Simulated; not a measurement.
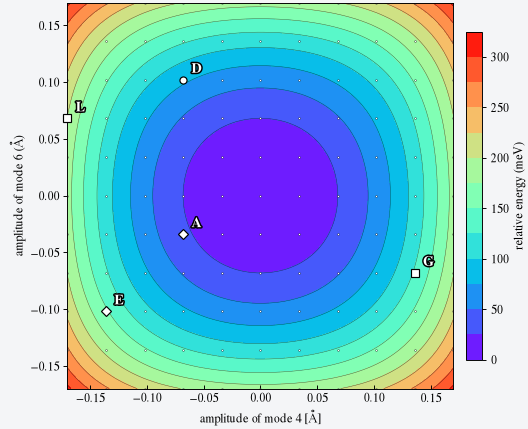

InSb (Fm-3m, No. 225; 2 atoms in the cell). The energy is mapped over two normal modes frozen in (zone-centre modes of the 2-atom cell of this scan). The first coordinate is: amplitude of mode 4 (113 cm⁻¹), largest displacement; the second: amplitude of mode 6 (113 cm⁻¹), largest displacement. Nothing is relaxed (the cell and all other modes fixed). The grid has 11 × 11 points; 21 points were computed and 100 follow by symmetry. Points are written as (first, second). All energies are given in meV per cell relative to the lowest grid point. These are results of DFT LDA, scalar-relativistic, plane waves, PAW, not measurements. Settings: cutoff 420 eV, k-mesh 14×14×14, gaussian smearing 0.15 eV, no spin polarisation.

In the figure: filled contours, dots at the grid points, lettered points. Between grid points the surface is interpolated.

> What kind of point is each of A, D, E, G: minimum, saddle, maximum or slope?

A: on a slope; D: on a slope; E: on a slope; G: on a slope. (In these two coordinates alone; a stationary point may lie a little off the grid point.)

> Rank the lettered points by energy, lowest first.

A (31 meV), D (80 meV), G (128 meV), E (153 meV), L (199 meV).

PAW datasets: the set soft_1.

Run time: the run behind this (2 atoms in its input) took 6.7 min of wall time on one thread of Intel Xeon 6975P-C (Granite Rapids). Command: `dft run input.yaml --threads 1 --pin off --max-ram 2048MiB --backend cpu --events-out ev --progress --plain --runs-dir out`. The host was shared, and the program was a development build.
